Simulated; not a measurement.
# P vacancy in P₄Ru: how the atoms around it move

A P vacancy in P₄Ru, a crystal with space group P2₁/c: charge state −1, in a supercell of 39 atoms. The atoms were relaxed with PBEsol.

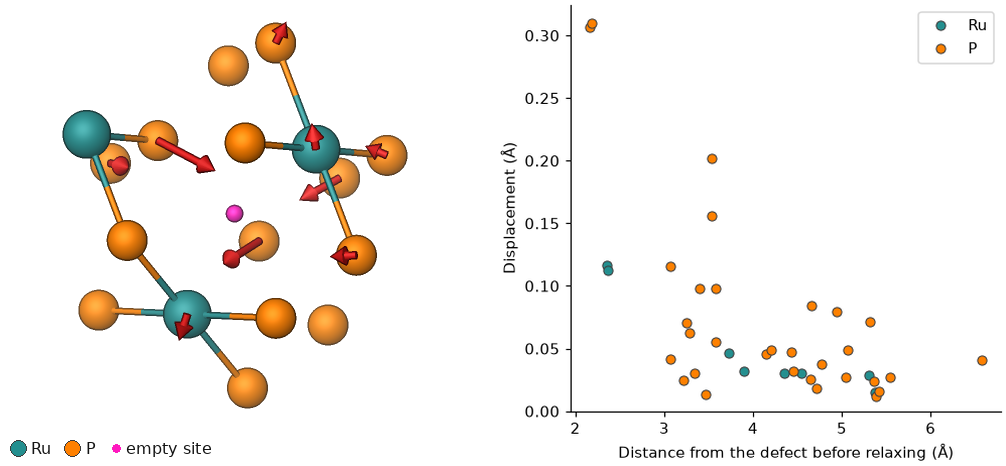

Left: the surroundings of the defect before relaxing, with arrows 5 times as long as the displacements. Right: how far each atom moves.

The nearest neighbours of the empty site are two P and two Ru. Some of them move toward it and others away: P from 2.17–2.18 Å to 1.90–1.94 Å; Ru from 2.36–2.37 Å to 2.43–2.46 Å. The largest displacement is 0.31 Å; beyond 4.6 Å, half the shortest distance between a defect and its periodic image, no atom moves by more than 0.09 Å.

Run time: 53 s on 2 threads of Arm Neoverse V1, shared host (relaxation of atoms, PBEsol, P31Ru8, 39 atoms, charge -1, k-mesh 1×1×1, cutoff 420 eV).
